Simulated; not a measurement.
# Phonons of MgO

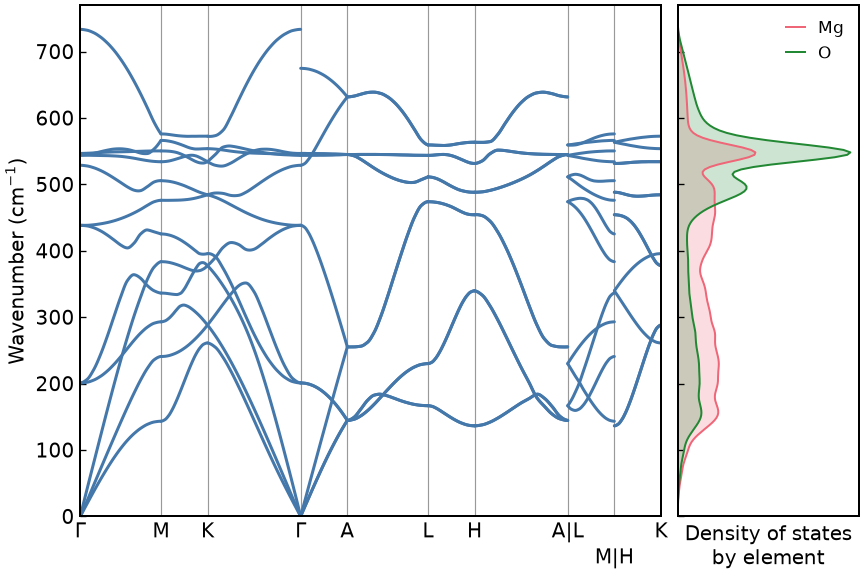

MgO (space group P6₃mc, No. 186), with a = 3.275 Å and c = 4.902 Å. The phonons were computed with LDA from force constants that density-functional perturbation theory gave on 3 × 3 × 2 wavevectors (a plane-wave cutoff of 420 eV and 9 × 9 × 4 k-points), at the computed lattice constants. The density of states beside it is slightly smoothed.

On the lines shown the spectrum ends at 733 cm⁻¹, at Γ. Half of the modes lie below 460 cm⁻¹, and the density of states is highest near 548 cm⁻¹. At 300 K the thermal energy kT corresponds to 209 cm⁻¹; the harmonic heat capacity then reaches 72 % of the classical 3R per mole of atoms. The LO–TO splitting is included. It puts the highest mode at Γ, approached from M, at 733 cm⁻¹; without it all modes there would lie at 546 cm⁻¹ or below. The splitting depends on the direction from which Γ is reached, so some branches jump there.

This is not the usual form of MgO, which has the space group Fm3̄m.

The run (DFPT phonons, LDA, MgO, 4 atoms, k-mesh 9×9×4, cutoff 420 eV, q-mesh 3×3×2) took 4.3 min on 2 threads of Intel Xeon Platinum 8259CL at 2.50GHz (Skylake/Cascade Lake), shared host.
